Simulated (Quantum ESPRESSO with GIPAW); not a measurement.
# ¹⁹F powder pattern of CaClF at rest

CaClF, tetragonal, space group P4/nmm (No. 129). Shieldings were computed by the GIPAW method with PBEsol in Quantum ESPRESSO, after the atoms had been relaxed in the given cell. A straight line, fitted to 5 measured shifts of other solids with a scatter of 5.3 ppm, turns shielding into shift; the zero is CFCl₃. The plot shows what the F site would give in a powder that doesn't spin, from the shielding tensor alone; couplings to other nuclei are left out, and 0.72 ppm of broadening is added. The tensor is scaled by the slope of the line, as the shift is.

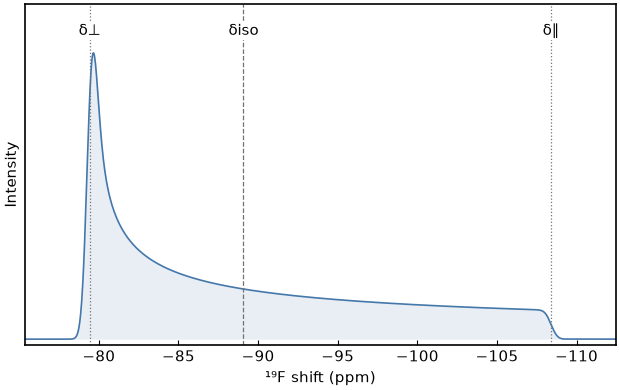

Each F atom has four Ca at 2.35 Å. Two of the three principal shifts coincide, so the pattern has one high edge at δ⊥ = −79.4 ppm, where the field lies across the unique axis, and runs out at δ∥ = −108.4 ppm, where it lies along it. Far more crystallites have the axis across the field than along it, which is why the edge at δ⊥ is the high one. The span is 29.0 ppm and the skew 1.00; the mean of the three, −89.1 ppm, is where the line stands under fast magic-angle spinning.

Wall times in the study that this comes from, which may hold more runs than are used here (PBEsol, CaClF, 6 atoms, k-mesh 4×4×3, cutoff 55 Ry), all on 4 MPI ranks of Arm Neoverse V1, shared host:

| program | run | wall time |
| --- | --- | --- |
| Quantum ESPRESSO's pw.x | SCF | 36 s |
| Quantum ESPRESSO's gipaw.x | NMR shieldings | 3.5 min |

Each time is that of one step. Some steps read the files of earlier runs, which need not all be listed here.

[This study's Quantum ESPRESSO runs used a patched development version (8.0dev).]
